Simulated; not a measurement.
# Angle-resolved view of the (001) face of hcp Cd (6-atom slab), part 2 of 2

Wanted: the bands by layer, the work function or ionisation potential, and valence spectra of the (001) face of hcp Cd (6-atom slab). Spin–orbit coupling is left out of the bands unless a step names it.

DFT, PBEsol, plane-wave PAW, default files, scalar-relativistic.

So far, work function, upper face (eV): step 3 (relaxing the atoms) 3.89.

## (4) Layer-resolved bands, DOS and potential

This is the main run. States are solved along the surface zone's path and weighed by where they lie along the normal, since photoemission sees the top layers.

input.yaml

```yaml
crystal:
  lattice:
    - [2.97887, 0.0, 0.0]
    - [-1.489435, 2.5797770946, 0.0]
    - [0.0, 0.0, 28.044125]
  atoms:
    - { symbol: Cd, position: [0.3333333333, 0.6666666667, 0.7468658439] }
    - { symbol: Cd, position: [0.6666666667, 0.3333333333, 0.648377782] }
    - { symbol: Cd, position: [0.3333333333, 0.6666666667, 0.550078671] }
    - { symbol: Cd, position: [0.6666666667, 0.3333333333, 0.449921329] }
    - { symbol: Cd, position: [0.3333333333, 0.6666666667, 0.351622218] }
    - { symbol: Cd, position: [0.6666666667, 0.3333333333, 0.2531341561] }
kpoints:
  mp_grid: { grid: [18, 18, 1] }
scf:
  occupations: { method: fermi_dirac, width: 0.05 }
  n_extra_bands: 9
hamiltonian:
  xc: pbesol
  pseudopotentials: { kind: paw }
output:
  forces: true
  write_potential: true
  volumetric_format: []
  efg: { contact_densities: true }
  dos:
    projected: true
    de: 0.05
    e_range: [-30, 12]
    method: { smearing: { sigma: 0.15, scheme: gaussian } }
  eigenstates:
    kpoints:
      - [0.33333333, 0.33333333, 0.0]
      - [0.31666667, 0.31666667, 0.0]
      - [0.3, 0.3, 0.0]
      - [0.28333333, 0.28333333, 0.0]
      - [0.26666667, 0.26666667, 0.0]
      - [0.25, 0.25, 0.0]
      # [... 40 more points ...]
      - [0.36666667, 0.26666667, 0.0]
      - [0.35, 0.3, 0.0]
    e_range: [-8.0, 4.0]
    unfold:
      supercell_matrix: [[1, 0, 0], [0, 1, 0], [0, 0, 1]]
      layers:
        axis: 3
        edges: [0.110502, 0.302378, 0.450756, 0.549244, 0.697622, 0.889498]
```

Started as:

```
$ dft run input.yaml --threads 4 --pin off --max-ram 12288MiB --backend cpu --events-out ev --progress --plain --runs-dir out
```

Numbers of over 12 decimals in the logs are rounded to 6 here.

The program printed:

```text
[...]
Cd: output.efg is read without spin–orbit coupling, which moves field gradients at and beside such atoms by some per cent and up to a factor of two; PAW files take it under magnetization.noncollinear and magnetization.spin_orbit
[...]
Crystal: 6 atoms, lattice volume = 215.514 Å³
Basis set: ecut = 420 eV, 4077 PW (Γ), exchange–correlation on 40×40×384 points (8 copies of the dense FFT grid, shifted against one another)
Bands: 69, of which v1, the nominal top of the filled ones, is band 60 counted from 1 (59 counted from 0)
Symmetry: 12 space group operations
[...]
k-points: 37 of 324
[...]
SCF iter   1: F=—  HF=-49104.061397 eV  |F-HF|=—  |Δ(HF+E_count)|=         —  Δρ=4.18e-3  dr2=5.98e-2  ethr=1.77e-3  ⟨swp⟩=8.2  Hψ=10004  notcnv=0  defer=19
[...]
SCF iter   7: F=-49104.046302 eV  HF=-49104.046302 eV  |F-HF|=4.06e-9  |Δ(HF+E_count)|=   2.62e-9  Δρ=2.49e-6  dr2=2.48e-8  ethr=8.33e-11  ⟨swp⟩=16.6  Hψ=18598  notcnv=0
SCF 1 converged in 7 iterations: F = -49104.046302 eV  dr2 = 2.48e-8
[...]
SCF converged after 7 iterations
Free energy (F): -49104.046302 eV
[...]
Internal energy: -49104.039136 eV  (E = F + TS)
E sigma→0 (E₀):  -49104.042719 eV
Entropy (-TS):   -0.007166 eV (-1.194 meV/atom)
Fermi energy:    7.163651 eV
[...]
--- Forces (eV/Å), atoms counted from 1 ---
  atom   1  Cd     0.00000000     0.00000000    -0.03154497
  atom   2  Cd     0.00000000    -0.00000000     0.00188283
  atom   3  Cd    -0.00000000     0.00000000    -0.04292992
  atom   4  Cd    -0.00000000    -0.00000000     0.04292992
  atom   5  Cd     0.00000000     0.00000000    -0.00188283
  atom   6  Cd     0.00000000    -0.00000000     0.03154497
  max |Σ_I F_I| component: 3.70e-17 eV/Å
--- PAW observables at the nuclei: V_zz in 10²¹ V/m², potentials from the cell's mean, atoms counted from 1 ---
  atom   1  Cd V_zz =   +11.759272   η = 0.0000   by run symmetry: allowed
            electrostatic potential = -7702.394492 V   contact ρ = 1034420.405215 e/Å³
  atom   2  Cd V_zz =    +6.491396   η = 0.0000   by run symmetry: allowed
            electrostatic potential = -7702.270415 V   contact ρ = 1034417.870974 e/Å³
  atom   3  Cd V_zz =    +6.461378   η = 0.0000   by run symmetry: allowed
            electrostatic potential = -7702.255722 V   contact ρ = 1034416.426785 e/Å³
  atom   4  Cd V_zz =    +6.461378   η = 0.0000   by run symmetry: allowed
            electrostatic potential = -7702.255722 V   contact ρ = 1034416.426785 e/Å³
  atom   5  Cd V_zz =    +6.491396   η = 0.0000   by run symmetry: allowed
            electrostatic potential = -7702.270415 V   contact ρ = 1034417.870974 e/Å³
  atom   6  Cd V_zz =   +11.759272   η = 0.0000   by run symmetry: allowed
            electrostatic potential = -7702.394492 V   contact ρ = 1034420.405215 e/Å³
--- Band table (eV; the first three rows and the last of 37) ---
  k-point 0: bands = [... 56 lower, -0.4798, 0.4790, 1.7683, 3.2576, 4.7969, 6.6612, 8.5980, 10.2281, ... 5 higher]
  k-point 1: bands = [... 56 lower, -0.3865, 0.5660, 1.8484, 3.3198, 4.9057, 6.7439, 8.6718, 10.2977, ... 5 higher]
  k-point 2: bands = [... 56 lower, -0.1343, 0.8132, 2.0807, 3.5058, 5.2233, 6.9908, 8.8920, 10.5056, ... 5 higher]
  k-point 36: bands = [... 56 lower, 7.5418, 7.5418, 7.6167, 8.0416, 8.2015, 8.2015, 8.7359, 9.0725, ... 5 higher]
```

The job ended after 14 s (4 threads of Arm Neoverse V2, shared host; peak memory 0.91 GiB).

Numbers from this step:

```yaml
free_energy: -49104.0463 eV
energy_at_zero_smearing: -49104.0427 eV
smearing_term_ts: 0.007166 eV
fermi_energy: 7.164 eV
zero_of_energy: Fermi level
share_of_occupied_states_in_no_projected_shell: 0.0443 of the occupied states in the window
dos_at_the_fermi_level: 0.8861 states/eV/cell
work_function_upper_face: 3.953 eV
work_function_lower_face: 3.953 eV
```

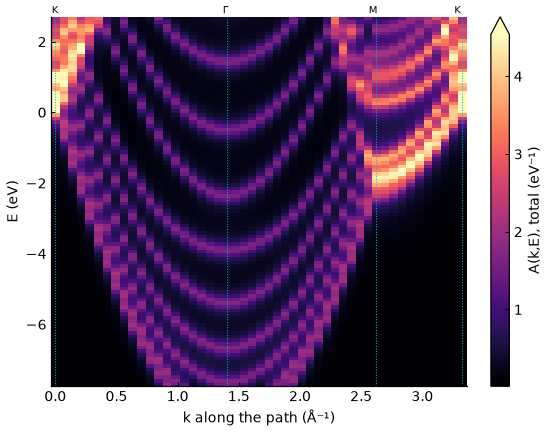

A(k,E), total over k along the path and E. Zero: Fermi level.

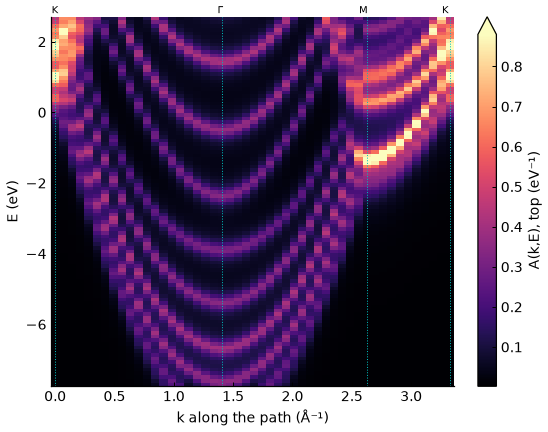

A(k,E), top over k along the path and E. Zero: Fermi level.

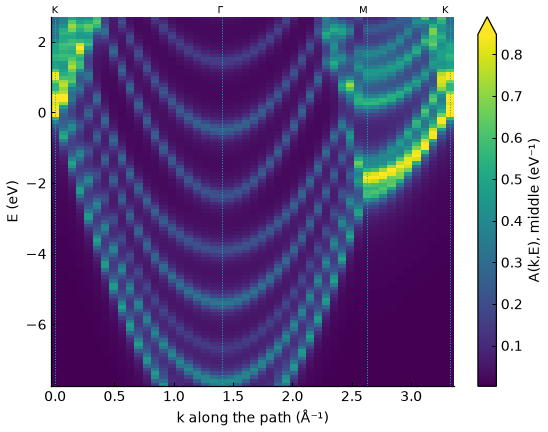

A(k,E), middle over k along the path and E. Zero: Fermi level.

Peaks of A(k,E) at the labelled points: for each region the eleven nearest the zero at most, each over 6 % of that point's highest, and the highest may be left out; weight and spread sum the levels within three half widths or 0.3 eV, so near peaks share levels. Peaks of the spectral function, the first 40 of 53 rows:

```
point  weight on  E (eV)  A (1/eV)  weight near the peak  rms spread of levels (eV)
    K      total    0.06      4.64                     5                      0.187
    K      total     0.4     6.007                     6                      0.289
    K      total       1     5.246                     5                      0.359
    K      total     1.9      4.34                     4                      0.282
    K      total    2.34     2.776                     3                      0.215
    K        top     0.4      0.61                 0.512                      0.287
    K        top    1.02     1.017                 0.878                      0.301
    K        top     1.9     1.048                 1.001                      0.283
    K        top    2.34     0.686                 0.766                      0.217
    K     middle    0.04      1.08                 0.961                        0.2
    K     middle    0.42     0.882                 1.002                      0.239
    K     middle    1.02     0.884                 0.965                      0.401
    K     middle    1.58      0.57                 0.834                      0.366
    K     middle    1.88     0.512                 0.528                      0.304
    K     middle    2.36     0.357                 0.312                      0.222
    Γ      total   -7.64      1.68                     1                          0
    Γ      total   -6.68      1.71                     1                          0
    Γ      total    -5.4     1.681                     1                          0
    Γ      total    -3.9     1.668                     1                          0
    Γ      total   -2.36     1.655                     1                          0
    Γ      total    -0.5     1.646                     1                          0
    Γ      total    1.44     1.653                     1                          0
    Γ        top   -7.64     0.362                 0.215                          0
    Γ        top   -6.68     0.403                 0.237                          0
    Γ        top    -5.4     0.345                 0.205                          0
    Γ        top    -3.9     0.326                 0.194                          0
    Γ        top   -2.36     0.339                 0.205                          0
    Γ        top    -0.5      0.37                 0.225                          0
    Γ        top    1.44     0.419                 0.255                          0
    Γ     middle   -7.64      0.42                 0.258                          0
    Γ     middle   -6.68     0.148                 0.076                          0
    Γ     middle    -5.4     0.335                 0.204                          0
    Γ     middle    -3.9      0.21                 0.125                          0
    Γ     middle   -2.36      0.22                 0.133                          0
    Γ     middle    -0.5     0.278                 0.171                          0
    Γ     middle    1.44      0.16                 0.096                          0
    M      total   -1.84     4.402                     6                      0.364
    M      total   -1.34     3.842                     4                      0.244
    M      total    0.28     3.452                     2                      0.037
    M      total       1     2.865                     2                      0.114
```

The DOS has structure finer than the step of the table below, so its rows give means over 1 eV, whole bins alone (the curve runs from -11.9 to 2.92 eV). Peaks (eV: height): total -8.6: 45.8; Cd 4d -8.6: 45.3; Cd 5s -5.2: 1.44, -4.5: 1.55, -3.7: 1.73, -2.6: 1.61; Cd 5p* -0.6: 1.65, 0.4: 1.71, 1.9: 2.40, 2.4: 2.33.

* holds the states left over by the projection beside any projected weight of its own. Table of DOS by E, zero at the Fermi level; means over each step; values in states/eV/cell:

```
E (eV)  total   Cd 4d  Cd 5s  Cd 5p*
   -11      0       0      0       0
   -10   9.79    9.54  0.231  0.0174
    -9   39.0    38.4  0.520  0.0716
    -8   11.9    11.4  0.500  0.0137
    -7  0.874  0.0910  0.768  0.0151
    -6   1.07  0.0920  0.942  0.0340
    -5   1.35  0.0978   1.17  0.0823
    -4   1.55  0.0932   1.30   0.161
    -3   1.75  0.0814   1.35   0.314
    -2   1.94  0.0557   1.12   0.766
    -1   2.06  0.0390  0.837    1.18
     0   1.74  0.0267  0.536    1.18
     1   2.30  0.0369  0.956    1.30
     2   2.80  0.0243  0.654    2.13
```

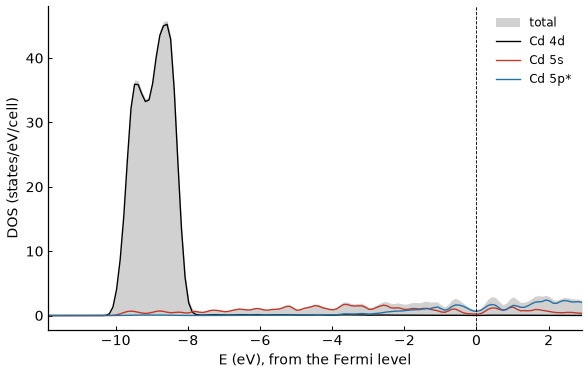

DOS, plotted against E.

This run's widths, added to any smearing of the DOS itself: Gaussian 0.35 eV, Lorentzian 0.05 eV plus 0.03 an eV of depth. Intensity against binding energy, zero at the Fermi level; values in % of the maximum within 13 eV:

```
binding energy (eV)  21.2 eV   60 eV  150 eV  1486.7 eV  5414.7 eV
                 -1   0.0955  0.0897   0.105     0.0967      0.120
                  0    0.369   0.144   0.401      0.266      0.677
                  1    0.825   0.276    1.25      0.706       2.29
                  2    0.751   0.385    1.67      0.900       2.96
                  3    0.647   0.508    1.87       1.03       3.22
                  4    0.699   0.633    1.88       1.10       3.08
                  5    0.906   0.875    2.06       1.31       3.18
                  6     1.37    1.35    2.35       1.73       3.33
                  7     2.99    3.01    3.72       3.25       4.45
                  8     28.8    30.0    29.6       28.6       29.1
                  9     93.6    92.4    93.1       93.8       93.8
                 10     24.2    22.2    23.5       24.7       24.9
                 11     2.61    2.50    2.58       2.64       2.66
```

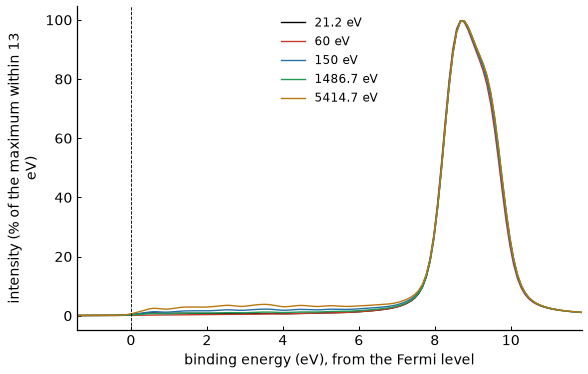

Intensity, plotted against binding energy.

Maxima picked by a test of local sharpness, so broad peaks and shoulders can be missing; peaks within 0.45 eV of a curve's cut are left out. Valence peaks, by row:

```
photon energy (eV)  binding energy (eV)  height (% of the maximum within 13 eV)  main shell  its share (%)
              21.2                 8.75                                     100       Cd 4d          99.96
                60                  8.7                                     100       Cd 4d          99.98
               150                  8.7                                     100       Cd 4d          99.44
              1487                 8.75                                     100       Cd 4d          99.77
              5415                 8.75                                     100       Cd 4d          98.85
```

The planar mean, electrostatic potential oscillates, so the rows of the table below give means over windows of 2.78 Å about each position, cut where the curve ends. Its maxima inside the range that stand out by 2 % of the span (Å: eV): 8.5: 1.24, 11.2: 1.19, 14.0: 1.40, 16.8: 1.19, 19.6: 1.24. Its minima: 7.2: -11.0, 9.9: -11.1, 12.6: -11.2, 15.5: -11.2, 18.1: -11.1, 20.9: -11.0.

From the Fermi level. The planar mean, electrostatic potential by z; means over each step:

```
z (Å)  planar mean, electrostatic potential (eV)
 1.39                                       3.95
 4.17                                       3.81
 6.95                                      -4.51
 9.73                                      -4.82
12.51                                      -4.82
15.29                                      -4.81
18.07                                      -4.82
20.85                                      -4.63
23.63                                       3.68
26.41                                       3.95
```

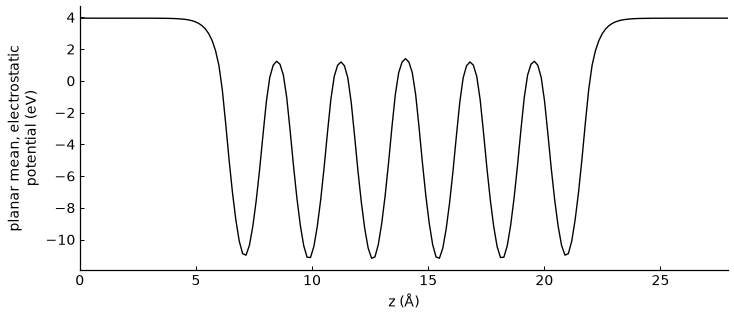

Planar mean, electrostatic potential, plotted against z.

Window up to 2.9 eV. Shell moments, by row:

```
element  shell  occupied states an atom  centre of occupied part (eV)  rms width of occupied part (eV)  centre up to the window's top (eV)  rms width up to the window's top (eV)
     Cd     5s                    1.487                        -4.502                            2.464                              -3.369                                  3.211
     Cd    5p*                   0.5364                        -1.865                            1.818                              0.3078                                  2.168
     Cd     4d                    9.976                        -8.919                           0.6681                              -8.904                                 0.7703
```

The spectra weight each projected shell by its atomic cross section (Dirac–Hartree–Slater) and angular factor, for unpolarised light with the analyser at 60° from the beam. Broadening, on top of any smearing of the DOS itself: a Gaussian of 0.35 eV and a Lorentzian of 0.05 eV plus 0.03 times the binding energy (full widths), Fermi edge at 300 K. Each atom is damped by exp[−depth/(λ cos θ)], θ = 0° from the normal, λ from the universal curve. Curves are cut 10 eV under the photon energy, above any shell that the free atom's threshold puts out of reach, or at the lower edge of the window: 11.2 eV at 21.2 eV, 11.9 eV at 60 eV, 11.9 eV at 150 eV, 11.9 eV at 1486.7 eV and 11.9 eV at 5414.7 eV. A star in tables and legends marks shells that hold the states left over by the projection (4.4 % of the filled ones), a stand-in for orbitals that the files don't project on. Dipole terms alone, which is rough above 3 keV; no background, satellites or final-state effects.

Share of each shell in the spectrum's area (%), by photon energy:

```
shell  21.2 eV  60 eV  150 eV  1486.7 eV  5414.7 eV
Cd 5s      0.1    0.2     5.4        2.2       10.0
Cd 4d     98.9   99.8    94.2       97.6       89.3
```

Regions along c: top from 19.6 to 24.9 Å, middle from 12.6 to 15.4 Å. The middle region lies between layers and holds no atom.

States with weight above 0.08 nearest the zero at K of the zone, within the window kept, -7.9 to 2.7 eV (levels that the program groups as degenerate share a row):

```
E (eV)  weight, total  weight, top  weight, middle
  0.03           2.00         0.08            0.57
  0.38           2.00         0.24            0.11
  0.45           1.00         0.04            0.28
  0.88           1.00         0.14            0.04
  1.04           2.00         0.46            0.43
  1.57           1.00         0.23            0.21
  1.91           2.00         0.50            0.19
  2.37           1.00         0.27            0.12
```

States with weight above 0.08 nearest the zero at Γ of the zone, within the window kept, -7.9 to 2.7 eV (levels that the program groups as degenerate share a row):

```
E (eV)  weight, total  weight, top  weight, middle
 -7.64           1.00         0.21            0.26
 -6.68           1.00         0.24            0.08
 -5.39           1.00         0.20            0.20
 -3.91           1.00         0.19            0.12
 -2.37           1.00         0.20            0.13
 -0.50           1.00         0.23            0.17
  1.43           1.00         0.26            0.10
```

States with weight above 0.08 nearest the zero at M of the zone, within the window kept, -7.9 to 2.7 eV (levels that the program groups as degenerate share a row):

```
E (eV)  weight, total  weight, top  weight, middle
 -2.03           1.00         0.10            0.04
 -1.87           1.00         0.02            0.37
 -1.75           1.00         0.06            0.14
 -1.37           1.00         0.35            0.06
 -1.29           1.00         0.32            0.09
  0.24           1.00         0.21            0.20
  0.31           1.00         0.20            0.14
  0.92           1.00         0.22            0.10
  1.15           1.00         0.21            0.19
  1.65           1.00         0.10            0.20
```

The largest force component on a free atom is 0.032 eV/Å, a little over the usual target of 0.03 eV/Å. The work function differs by 0.07 eV from that of the relaxation's coarser mesh, a measure of the mesh error. At the Fermi level the DOS is 0.89 states/eV a cell.

## (5) Outcome

| Item | Value |
| --- | --- |
| work function | 3.95 eV |
| Cd 4d centre of the filled part above −10 eV, from the plotted curve, layer 1 | -8.81 eV |
| Cd 4d centre of the filled part above −10 eV, from the plotted curve, layer 3 | -8.96 eV |

In words: The Fermi level of the (001) face of hcp Cd (6-atom slab) lies 3.95 eV below the vacuum. These regions are too coarse for a count of the upper face's surface states. At 21.2 eV the valence spectrum has its highest listed peak within 10.8 eV at 8.8 eV (Cd 4d). At 1486.7 eV the valence spectrum has its highest listed peak within 11.5 eV at 8.8 eV (Cd 4d). The shell named is the one with most of the intensity, cross sections included, not always the one with most states there. Semilocal functionals put filled localised shells such as Cd 4d too near the top of the filled states. Small or evenly spaced maxima in the DOS and spectra can be ripples of the k-mesh or the slab's few quantum-well levels. Spin–orbit coupling is left out, which matters for the heavy atoms here. The slab's own atoms span 13.8 Å, so bulk bands appear as a few quantum-well levels, and states of the two faces can mix.

[Logs are printed without paths, hosts, clocks, repeated set-up lines and the standing remarks that a program may print on its own settings, such as how far it seeks lower states.]

[Hosts, paths, dates, database ids (printed as entryN), source tags and the programs' standing remarks are cut or masked in the printed files.]

[Maps of the electrostatic potential energy from the program leave out the sawtooth potential of an applied field or a dipole correction, so their vacuum need not be flat; work functions include it.]
